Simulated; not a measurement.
# B_O in Al2O3 (R-3c), charge −1

Wanted: the geometry of B_O at charge −1 in Al2O3 (R-3c), and the states that it brings. We take a cell of 80 host atoms with 1 O taken out and 1 B put in.

Program: an electronic-structure code. Level of theory: plane-wave PAW DFT, PBEsol; relaxation and single points of a defect supercell at fixed charge in a uniform background. Results are calculated unless marked as measured.

**1. The starting structure**

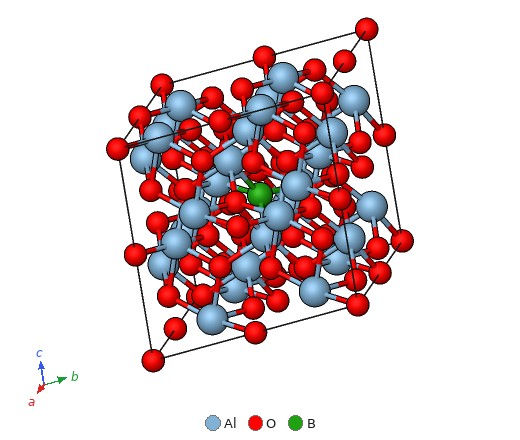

Start, viewed slightly off an axis; aluminium light blue, oxygen red, boron green. Bonds to atoms that aren't drawn are left out. Some periodic images of atoms are drawn too.

The cell holds 80 atoms: 32 Al, 47 O and 1 B. Cell: a = 10.278 Å, b = 10.278 Å, c = 10.278 Å, α = 55.3°, β = 55.3°, γ = 55.3°. It derives from Al2O3 (space group R-3c). Nearest the centre at fractional (0.625, 0.278, 0.472): B49 at 0.00 Å, Al2 at 1.86 Å, Al41 at 1.86 Å, Al53 at 1.97 Å, Al54 at 1.97 Å, O16 at 2.53 Å, O80 at 2.53 Å, O58 at 2.62 Å. The cell carries charge −1.

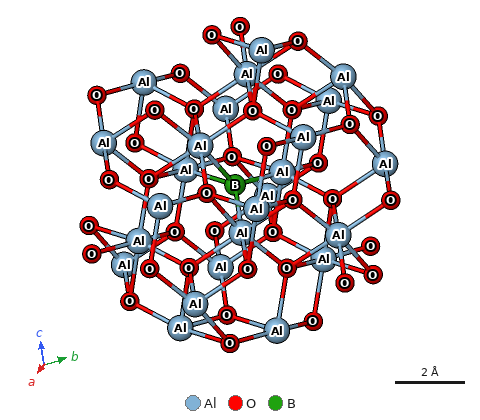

The atoms within 5 Å of the centre.

Screening for the image-charge correction: ε∞ = (3.29, 3.29, 3.26), ε0 = (9.66, 9.66, 11.75), from a response run on this crystal (DFPT, PBEsol) at that run's own cell.

The cell's shortest repeat is 9.5 Å.

**2. Geometry, PBEsol**

Each atom starts 0.05 Å or so off its site in a random direction: a symmetric start keeps its symmetry, and would miss off-centre moves and Jahn–Teller distortions. Forces are taken at one point at (¼, ¼, ¼). The cell holds 1 electron more than the neutral one, with a uniform background that keeps it neutral on the whole.

qm1.relax/input.yaml

```yaml
crystal:
  lattice:
    - [4.77330533, 2.75586912, 8.67524507]
    - [-4.77330533, 2.75586912, 8.67524507]
    - [0.0, -5.51173823, 8.67524507]
  atoms:
    - { symbol: Al, position: [0.3239766, 0.3239766, 0.3239766] }
    - { symbol: Al, position: [0.4260234, 0.4260234, 0.4260234] }
    - { symbol: Al, position: [0.0739766, 0.0739766, 0.0739766] }
    - { symbol: Al, position: [0.1760234, 0.1760234, 0.1760234] }
    - { symbol: O, position: [0.22208415, 0.02791585, 0.375] }
    - { symbol: O, position: [0.47208415, 0.125, 0.27791585] }
    - { symbol: O, position: [0.02791585, 0.375, 0.22208415] }
    - { symbol: O, position: [0.375, 0.22208415, 0.02791585] }
    - { symbol: O, position: [0.125, 0.27791585, 0.47208415] }
    - { symbol: O, position: [0.27791585, 0.47208415, 0.125] }
    - { symbol: Al, position: [0.3239766, 0.3239766, 0.8239766] }
    - { symbol: Al, position: [0.4260234, 0.4260234, 0.9260234] }
    - { symbol: Al, position: [0.0739766, 0.0739766, 0.5739766] }
    - { symbol: Al, position: [0.1760234, 0.1760234, 0.6760234] }
    - { symbol: O, position: [0.22208415, 0.02791585, 0.875] }
    - { symbol: O, position: [0.47208415, 0.125, 0.77791585] }
    - { symbol: O, position: [0.02791585, 0.375, 0.72208415] }
    - { symbol: O, position: [0.375, 0.22208415, 0.52791585] }
    - { symbol: O, position: [0.125, 0.27791585, 0.97208415] }
    - { symbol: O, position: [0.27791585, 0.47208415, 0.625] }
    - { symbol: Al, position: [0.3239766, 0.8239766, 0.3239766] }
    - { symbol: Al, position: [0.4260234, 0.9260234, 0.4260234] }
    - { symbol: Al, position: [0.0739766, 0.5739766, 0.0739766] }
    - { symbol: Al, position: [0.1760234, 0.6760234, 0.1760234] }
    - { symbol: O, position: [0.22208415, 0.52791585, 0.375] }
    - { symbol: O, position: [0.47208415, 0.625, 0.27791585] }
    - { symbol: O, position: [0.02791585, 0.875, 0.22208415] }
    - { symbol: O, position: [0.375, 0.72208415, 0.02791585] }
    - { symbol: O, position: [0.125, 0.77791585, 0.47208415] }
    - { symbol: O, position: [0.27791585, 0.97208415, 0.125] }
    - { symbol: Al, position: [0.3239766, 0.8239766, 0.8239766] }
    - { symbol: Al, position: [0.4260234, 0.9260234, 0.9260234] }
    - { symbol: Al, position: [0.0739766, 0.5739766, 0.5739766] }
    - { symbol: Al, position: [0.1760234, 0.6760234, 0.6760234] }
    - { symbol: O, position: [0.22208415, 0.52791585, 0.875] }
    - { symbol: O, position: [0.47208415, 0.625, 0.77791585] }
    - { symbol: O, position: [0.02791585, 0.875, 0.72208415] }
    - { symbol: O, position: [0.375, 0.72208415, 0.52791585] }
    - { symbol: O, position: [0.125, 0.77791585, 0.97208415] }
    - { symbol: O, position: [0.27791585, 0.97208415, 0.625] }
    - { symbol: Al, position: [0.8239766, 0.3239766, 0.3239766] }
    - { symbol: Al, position: [0.9260234, 0.4260234, 0.4260234] }
    - { symbol: Al, position: [0.5739766, 0.0739766, 0.0739766] }
    - { symbol: Al, position: [0.6760234, 0.1760234, 0.1760234] }
    - { symbol: O, position: [0.72208415, 0.02791585, 0.375] }
    - { symbol: O, position: [0.97208415, 0.125, 0.27791585] }
    - { symbol: O, position: [0.52791585, 0.375, 0.22208415] }
    - { symbol: O, position: [0.875, 0.22208415, 0.02791585] }
    - { symbol: B, position: [0.625, 0.27791585, 0.47208415] }
    - { symbol: O, position: [0.77791585, 0.47208415, 0.125] }
    - { symbol: Al, position: [0.8239766, 0.3239766, 0.8239766] }
    - { symbol: Al, position: [0.9260234, 0.4260234, 0.9260234] }
    - { symbol: Al, position: [0.5739766, 0.0739766, 0.5739766] }
    - { symbol: Al, position: [0.6760234, 0.1760234, 0.6760234] }
    - { symbol: O, position: [0.72208415, 0.02791585, 0.875] }
    - { symbol: O, position: [0.97208415, 0.125, 0.77791585] }
    - { symbol: O, position: [0.52791585, 0.375, 0.72208415] }
    - { symbol: O, position: [0.875, 0.22208415, 0.52791585] }
    - { symbol: O, position: [0.625, 0.27791585, 0.97208415] }
    - { symbol: O, position: [0.77791585, 0.47208415, 0.625] }
    - { symbol: Al, position: [0.8239766, 0.8239766, 0.3239766] }
    - { symbol: Al, position: [0.9260234, 0.9260234, 0.4260234] }
    - { symbol: Al, position: [0.5739766, 0.5739766, 0.0739766] }
    - { symbol: Al, position: [0.6760234, 0.6760234, 0.1760234] }
    - { symbol: O, position: [0.72208415, 0.52791585, 0.375] }
    - { symbol: O, position: [0.97208415, 0.625, 0.27791585] }
    - { symbol: O, position: [0.52791585, 0.875, 0.22208415] }
    - { symbol: O, position: [0.875, 0.72208415, 0.02791585] }
    - { symbol: O, position: [0.625, 0.77791585, 0.47208415] }
    - { symbol: O, position: [0.77791585, 0.97208415, 0.125] }
    - { symbol: Al, position: [0.8239766, 0.8239766, 0.8239766] }
    - { symbol: Al, position: [0.9260234, 0.9260234, 0.9260234] }
    - { symbol: Al, position: [0.5739766, 0.5739766, 0.5739766] }
    - { symbol: Al, position: [0.6760234, 0.6760234, 0.6760234] }
    - { symbol: O, position: [0.72208415, 0.52791585, 0.875] }
    - { symbol: O, position: [0.97208415, 0.625, 0.77791585] }
    - { symbol: O, position: [0.52791585, 0.875, 0.72208415] }
    - { symbol: O, position: [0.875, 0.72208415, 0.52791585] }
    - { symbol: O, position: [0.625, 0.77791585, 0.97208415] }
    - { symbol: O, position: [0.77791585, 0.97208415, 0.625] }
  host:
    repeats: [2, 2, 2]
    atoms:
      - { symbol: Al, position: [0.6479532, 0.6479532, 0.6479532] }
      - { symbol: Al, position: [0.8520468, 0.8520468, 0.8520468] }
      # ... 8 more atoms of the perfect host
total_charge: -1
basis:
  ecutwfc: 420
  xc_grid: 2
hamiltonian:
  xc: pbesol
  pseudopotentials: { kind: paw, paw: { folder: soft_1 }, xc_functional: pbe }
kpoints:
  mp_grid: { grid: [1, 1, 1], shift: [0.25, 0.25, 0.25] }
scf:
  occupations: { method: fixed }
  max_iter: 60
output:
  forces: true
  charged_corrections:
    epsilon: [3.29, 3.29, 3.26]
    static_epsilon: [9.66, 9.66, 11.75]
    defect_position: [0.625, 0.277916, 0.472084]
relax:
  f_tol: 0.02
  max_steps: 80
  random_displacement: { amplitude: 0.05, seed: 8204 }
checkpoint:
  write: "../qm1.relax.run"
  compress: false
  write_wavefunctions: true
  write_every: 100000
```

Started as:

```console
$ dft run input.yaml --threads 4 --pin off --max-ram 7536MiB --backend cpu --events-out ev --progress --plain --runs-dir out
```

Numbers of over 12 decimals in the logs are rounded to 6 here.

What it wrote:

```text
[... repeated set-up lines and file paths are left out, and long positions are rounded to six places ...]
Engine: dft, aarch64-unknown-linux-gnu
Pseudopotentials: kind: paw
Pseudopotential: Al, paw, valence charge 3, recommended cutoff 420 eV (normal), soft_1/Al.paw
Pseudopotential: O, paw, valence charge 6, recommended cutoff 420 eV (normal), soft_1/O.paw
Pseudopotential: B, paw, valence charge 3, recommended cutoff 420 eV (normal), soft_1/B.paw
Functional definition: PBEsol
  exchange = pbesol_x
  correlation = pbesol_c
Crystal: 80 atoms, lattice volume = 684.717 Å³
Basis set: ecut = 420 eV, 13355 PW (Γ), exchange–correlation on 144×144×144 points (8 copies of the dense FFT grid, shifted against one another)
Bands: 271, of which v1, the nominal top of the filled ones, is band 191 counted from 1 (190 counted from 0)
Symmetry: 1 space group operations
k-points: 1
Non-local potential: Al, projectors of the file, l = 0: 2, l = 1: 2, l = 2: 1
Non-local potential: O, projectors of the file, l = 0: 2, l = 1: 2, l = 2: 1
Non-local potential: B, projectors of the file, l = 0: 2, l = 1: 2, l = 2: 1
PAW form: soft (Blöchl's): semilocal exchange-correlation on the pseudo side does not see the compensation charge
PAW frozen core: Al, regenerated for the run's functional, and the local potential with it (the file was generated under x = pbe(κ = 0.804, μ = 0.219515), c = pbe(β = 0.066725))
PAW frozen core: O, regenerated for the run's functional, and the local potential with it (the file was generated under x = pbe(κ = 0.804, μ = 0.219515), c = pbe(β = 0.066725))
PAW frozen core: B, regenerated for the run's functional, and the local potential with it (the file was generated under x = pbe(κ = 0.804, μ = 0.219515), c = pbe(β = 0.066725))
PAW one-centre angular grid: Al, 110 points (default); XC on 64 Gauss nodes
PAW one-centre angular grid: O, 110 points (default); XC on 64 Gauss nodes
PAW one-centre angular grid: B, 110 points (default); XC on 64 Gauss nodes
Initial density: superposition of atomic densities (chi_scale 0.1, normalization cell, long waves kept (reshape's long-wave potential 0.36 eV rms))
Initial wavefunctions: pseudopotential atomic-orbital guess
Functional: x = pbesol(κ = 0.804, μ = 0.123457), c = pbesol(β = 0.046)
SCF iter   1: F=—  HF=-43430.246675 eV  |F-HF|=—  |Δ(HF+E_count)|=         —  Δρ=1.13e-1  dr2=1.05e2  ethr=3.10e-3  ⟨swp⟩=5.0  Hψ=837  notcnv=0  defer=78
preconditioner: auto → Resta (q_TF=auto, 2.475 Å⁻¹)  ε∞=3.4  [insulator: Δε(μ)=0.393 eV  Ē_g=18.054 eV  n_scr=174 (ndim 8)  ℏωp=27.7 eV  f_vac=0.000  ε∞_Penn≈3.4]
SCF iter   2: F=—  HF=-43402.463538 eV  |F-HF|=—  |Δ(HF+E_count)|=    2.78e1  Δρ=4.20e-2  dr2=1.05e1  ethr=3.10e-3  ⟨swp⟩=3.0  Hψ=478  notcnv=0  defer=78
SCF iter   3: F=—  HF=-43399.714306 eV  |F-HF|=—  |Δ(HF+E_count)|=    2.75e0  Δρ=1.81e-2  dr2=1.67e0  ethr=2.75e-3  ⟨swp⟩=3.0  Hψ=285  notcnv=0  defer=78
SCF iter   4: F=—  HF=-43399.356767 eV  |F-HF|=—  |Δ(HF+E_count)|=   3.58e-1  Δρ=4.00e-3  dr2=7.74e-2  ethr=4.37e-4  ⟨swp⟩=3.0  Hψ=427  notcnv=0  defer=78
SCF iter   5: F=—  HF=-43399.360577 eV  |F-HF|=—  |Δ(HF+E_count)|=   3.81e-3  Δρ=3.56e-3  dr2=7.67e-2  ethr=2.03e-5  ⟨swp⟩=2.0  Hψ=431  notcnv=0  defer=78
SCF iter   6: F=—  HF=-43399.354548 eV  |F-HF|=—  |Δ(HF+E_count)|=   6.03e-3  Δρ=1.68e-3  dr2=1.79e-2  ethr=2.01e-5  ⟨swp⟩=2.0  Hψ=203  notcnv=0  defer=78
SCF iter   7: F=—  HF=-43399.353883 eV  |F-HF|=—  |Δ(HF+E_count)|=   6.66e-4  Δρ=3.89e-4  dr2=9.05e-4  ethr=4.68e-6  ⟨swp⟩=2.0  Hψ=197  notcnv=0  defer=78
SCF iter   8: F=—  HF=-43399.354682 eV  |F-HF|=—  |Δ(HF+E_count)|=   7.99e-4  Δρ=1.18e-4  dr2=9.17e-5  ethr=2.37e-7  ⟨swp⟩=2.0  Hψ=305  notcnv=0  defer=77
SCF iter   9: F=—  HF=-43399.354700 eV  |F-HF|=—  |Δ(HF+E_count)|=   1.86e-5  Δρ=4.63e-5  dr2=1.16e-5  ethr=2.40e-8  ⟨swp⟩=2.0  Hψ=352  notcnv=0  defer=77
SCF iter  10: F=-43399.354699 eV  HF=-43399.354699 eV  |F-HF|=3.64e-7  |Δ(HF+E_count)|=   8.00e-7  Δρ=1.66e-5  dr2=1.45e-6  ethr=2.62e-9  ⟨swp⟩=4.0  Hψ=671  notcnv=0
SCF 1 converged in 10 iterations: F = -43399.354699 eV  dr2 = 1.45e-6
  greatest PAW one-centre occupation: 0.859 electrons in one spin orbital (limit 2), on the O atom at site 79 (counted from 0), in its partial waves of l = 0
relax step   1: F+E_penalty+E_count = -43399.35469912 eV  Δ(F+E_penalty+E_count) = +0.000e0 eV  max|allowed force component| = 3.120e0 eV/Å  Δτ_max = 0.0000 Å  (10 SCF iters, dr2 threshold 1.00e-5 eV, accepted)
[... the SCF cycles and remarks between the steps are left out from here to the last step ...]
relax step   2: F+E_penalty+E_count = -43401.56198139 eV  Δ(F+E_penalty+E_count) = -2.207e0 eV  max|allowed force component| = 1.764e0 eV/Å  Δτ_max = 0.1116 Å  (6 SCF iters, dr2 threshold 1.00e-4 eV, accepted)
relax step   3: F+E_penalty+E_count = -43402.74366557 eV  Δ(F+E_penalty+E_count) = -1.182e0 eV  max|allowed force component| = 4.380e-1 eV/Å  Δτ_max = 0.1398 Å  (6 SCF iters, dr2 threshold 1.00e-4 eV, accepted)
relax step   4: F+E_penalty+E_count = -43402.77719143 eV  Δ(F+E_penalty+E_count) = -3.353e-2 eV  max|allowed force component| = 1.083e-1 eV/Å  Δτ_max = 0.0337 Å  (5 SCF iters, dr2 threshold 1.20e-5 eV, accepted)
relax step   5: F+E_penalty+E_count = -43402.78211155 eV  Δ(F+E_penalty+E_count) = -4.920e-3 eV  max|allowed force component| = 3.458e-2 eV/Å  Δτ_max = 0.0101 Å  (5 SCF iters, dr2 threshold 7.33e-7 eV, accepted)
SCF iter   1: F=—  HF=-43402.782238 eV  |F-HF|=—  |Δ(HF+E_count)|=         —  Δρ=2.42e-4  dr2=4.50e-4  ethr=1.34e-6  ⟨swp⟩=4.0  Hψ=517  notcnv=0  defer=78
SCF iter   2: F=—  HF=-43402.782130 eV  |F-HF|=—  |Δ(HF+E_count)|=   1.07e-4  Δρ=1.18e-4  dr2=9.82e-5  ethr=1.18e-7  ⟨swp⟩=2.0  Hψ=281  notcnv=0  defer=76
SCF iter   3: F=—  HF=-43402.782564 eV  |F-HF|=—  |Δ(HF+E_count)|=   4.34e-4  Δρ=3.86e-5  dr2=8.47e-6  ethr=2.57e-8  ⟨swp⟩=2.0  Hψ=335  notcnv=0  defer=76
SCF iter   4: F=—  HF=-43402.782563 eV  |F-HF|=—  |Δ(HF+E_count)|=   1.83e-6  Δρ=1.33e-5  dr2=1.01e-6  ethr=2.22e-9  ⟨swp⟩=2.0  Hψ=356  notcnv=0  defer=76
SCF iter   5: F=-43402.782562 eV  HF=-43402.782562 eV  |F-HF|=1.61e-8  |Δ(HF+E_count)|=   2.07e-7  Δρ=3.04e-6  dr2=5.46e-8  ethr=2.62e-11  ⟨swp⟩=3.0  Hψ=852  notcnv=0
SCF 6 converged in 5 iterations: F = -43402.782562 eV  dr2 = 5.46e-8
relax step   6: F+E_penalty+E_count = -43402.78256229 eV  Δ(F+E_penalty+E_count) = -4.507e-4 eV  max|allowed force component| = 1.975e-2 eV/Å  Δτ_max = 0.0049 Å  (5 SCF iters, accepted)
NSCF: frozen V_eff on 1 k-points
the band table was solved once a step of the walk had ended and its energy, with any forces and stress, was formed, with the checks that follow a solve (1408 applications of the Hamiltonian). They found nothing against the state; [...]
SCF converged after 5 iterations
Free energy (F): -43402.782562 eV
Harris-Foulkes:  -43402.782562 eV  (|F-HF|=1.61e-8)
Internal energy: -43402.782562 eV  (E = F + TS)
E sigma→0 (E₀):  -43402.782562 eV
Fermi energy:    10.940578 eV
--- Per-component energies (eV) ---
  E_band       = 475.026791
  E_kinetic    = 8999.622760
  E_local      = -15592.640190  (includes V_loc(G=0)·N_el)
  E_nonlocal   = 2793.406609
  E_hartree    = 5921.284540
  E_xc         = -4654.325965
  E_vxc        = -5377.876950  (∫ρ·V_xc dr)
  E_paw        = -22101.659848  (= ΣΔE_a)
  E_vpaw       = -2190.088484  (= ΣTr[D̂ρ^β])
  E_aug_tail   = 0.037314  (compensation charges beyond the density's cutoff)
  E_ewald      = -18770.793474
  E_core_change = 2.285693  (= ΣΔE_core)
  E_smearing   = -0.000000  (= −TS)
  E_closure    = 0.000000  (closes the sum)
  E_deformation_potential = -18.612790  (in the stress; not in F)
  Σ components = -43402.782562   (vs F -43402.782562, Δ=0.00e0)
--- Forces (eV/Å), atoms counted from 1 ---
  atom   1  Al    -0.00020189     0.00219369    -0.00013567
  atom   2  Al    -0.00451113    -0.00935447    -0.00305749
  [... 13 atoms left out ...]
  atom  16  O      0.00201727    -0.00243460    -0.00018778
  [... 1 atom left out ...]
  atom  18  O     -0.00038416    -0.00077599    -0.00198588
  [... 22 atoms left out ...]
  atom  41  Al     0.00923081     0.00214139    -0.00203944
  [... 3 atoms left out ...]
  atom  45  O      0.00156943     0.00078186    -0.00267286
  [... 3 atoms left out ...]
  atom  49  B     -0.00779589     0.01975115     0.00187034
  [... 3 atoms left out ...]
  atom  53  Al    -0.00126415     0.00071531    -0.00681842
  atom  54  Al    -0.00062101     0.00040661     0.00936395
  [... 3 atoms left out ...]
  atom  58  O      0.00123728    -0.00118613     0.00259568
  [... 21 atoms left out ...]
  atom  80  O     -0.00453975     0.00087981    -0.00013924
  max |Σ_I F_I| component: 1.04e-4 eV/Å
--- Charged-cell corrections in eV (Makov–Payne, q = -1.000 e, ε = [9.660, 9.660, 11.750]) ---
  F (periodic)     = -43402.782562  (uncorrected; the corrections below are reported, never added to it)
  E_corr1          = +0.228800  (monopole, q²α_M/2ε̄L, of the cell on which ε is isotropic)
  F Makov-Payne    = -43402.553763  (F + E_corr1; no measured alignment; for a localised charge, not one spread in a band: unchecked)
  no potential alignment in this run, which stands beside a crystal: run the host's input off dft write-host-input, and read the two finished runs by dft place-levels (neither reads a slab, a wire or a sheet, whose cell leaves a vacuum)
--- Band table (eV) ---
  k-point 0: bands = ["-11.6146", "-11.0933", "-10.7027", "-10.6575", [... 263 left out ...] "20.4817", "20.5472", "20.5861", "20.6144"]
--- Relaxed structure (6 steps of the walk, 6 accepted, 0 SCFs on fresh bases) ---
  F+E_penalty+E_count = -43402.78256229 eV   max|allowed force component| = 1.975e-2 eV/Å
  atoms:
    - { symbol: Al, position: [0.322290, 0.321649, 0.325172] }
    - { symbol: Al, position: [0.415750, 0.436520, 0.418709] }
    [... 13 atoms left out ...]
    - { symbol: O, position: [0.461648, 0.114600, 0.796212] }
    [... 1 atom left out ...]
    - { symbol: O, position: [0.361574, 0.218600, 0.530209] }
    [... 22 atoms left out ...]
    - { symbol: Al, position: [0.833961, 0.331656, 0.314048] }
    [... 3 atoms left out ...]
    - { symbol: O, position: [0.717483, 0.036378, 0.380083] }
    [... 3 atoms left out ...]
    - { symbol: B, position: [0.624819, 0.284927, 0.465496] }
    [... 3 atoms left out ...]
    - { symbol: Al, position: [0.552730, 0.083031, 0.589209] }
    - { symbol: Al, position: [0.696992, 0.161118, 0.667363] }
    [... 3 atoms left out ...]
    - { symbol: O, position: [0.888152, 0.220196, 0.531767] }
    [... 21 atoms left out ...]
    - { symbol: O, position: [0.788159, 0.954100, 0.635828] }
```

Wall time 50 s (4 threads of Arm Neoverse V1, shared host); peak memory 1.4 GiB; 3.1 min of CPU time.

Step by step:

```
step  energy less that of the first step (eV)  largest force component (eV/Å)
   1                                   0.0000                          3.1205
   2                                  -2.2073                          1.7642
   3                                  -3.3890                          0.4380
   4                                  -3.4225                          0.1083
   5                                  -3.4274                          0.0346
   6                                  -3.4279                          0.0198
```

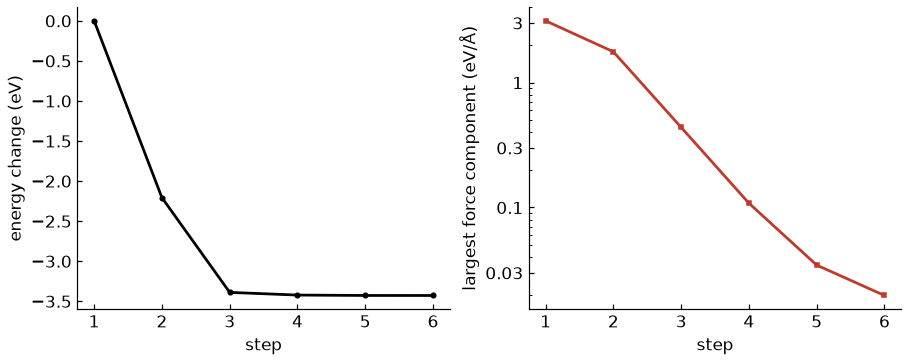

Energy and largest force along the relaxation.

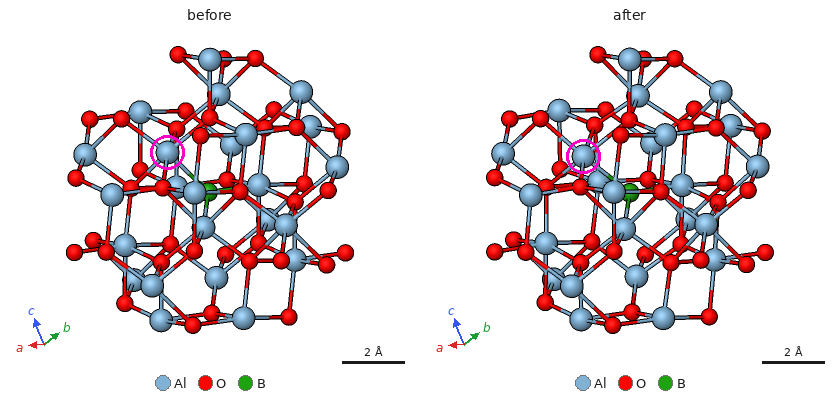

Before and after: the atoms that start within 5 Å of the centre. Al54, which moves most, is ringed if it is among them.

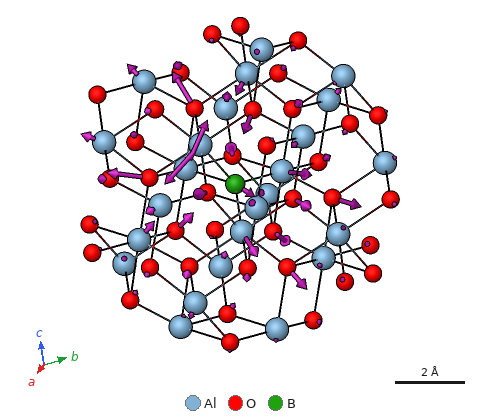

Displacements in the relaxation from the typed sites near the centre, exaggerated, the mean shift taken out; the longest in the cell stands for 0.19 Å.

The atoms that moved most (Å, from the sites as typed, ahead of the random displacement, the mean shift of all atoms taken out):

```
atom      dx      dy      dz  length
Al54   0.172   0.066  -0.025   0.186
Al53  -0.144  -0.116   0.024   0.186
 O80   0.136  -0.079   0.024   0.159
 O16   0.001  -0.157  -0.024   0.158
 O18  -0.046  -0.058  -0.129   0.149
 O58   0.073   0.012   0.129   0.148
 Al2  -0.098   0.043  -0.064   0.125
Al41   0.012   0.105   0.065   0.124
```

The largest force component ends at 0.0198 eV/Å, within the tolerance of 0.02 eV/Å. The energy fell by 3.43 eV, counted from the randomly displaced start.

Neighbours of B49 at the end:

```
atom  distance (Å)
 Al2         1.947
Al41         1.948
Al53         2.037
Al54         2.037
 O57         2.652
 O45         2.653
 O16         2.742
 O80         2.743
 O18         2.786
 O58         2.787
```

(Continued in part 2 of 2.)

[Logs are printed without paths, hosts, clocks, repeated set-up lines and the standing remarks that a program may print on its own settings, such as how far it seeks lower states.]

[Hosts, paths, dates, database ids (printed as entryN), source tags and the programs' standing remarks are cut or masked in the printed files.]

[A defect's name tells the site on which it was built; relaxed atoms can leave that site.]

[For some hosts the program warned that the k-mesh of the response run may be too coarse for force constants and the static dielectric constant; such warnings are not shown here.]
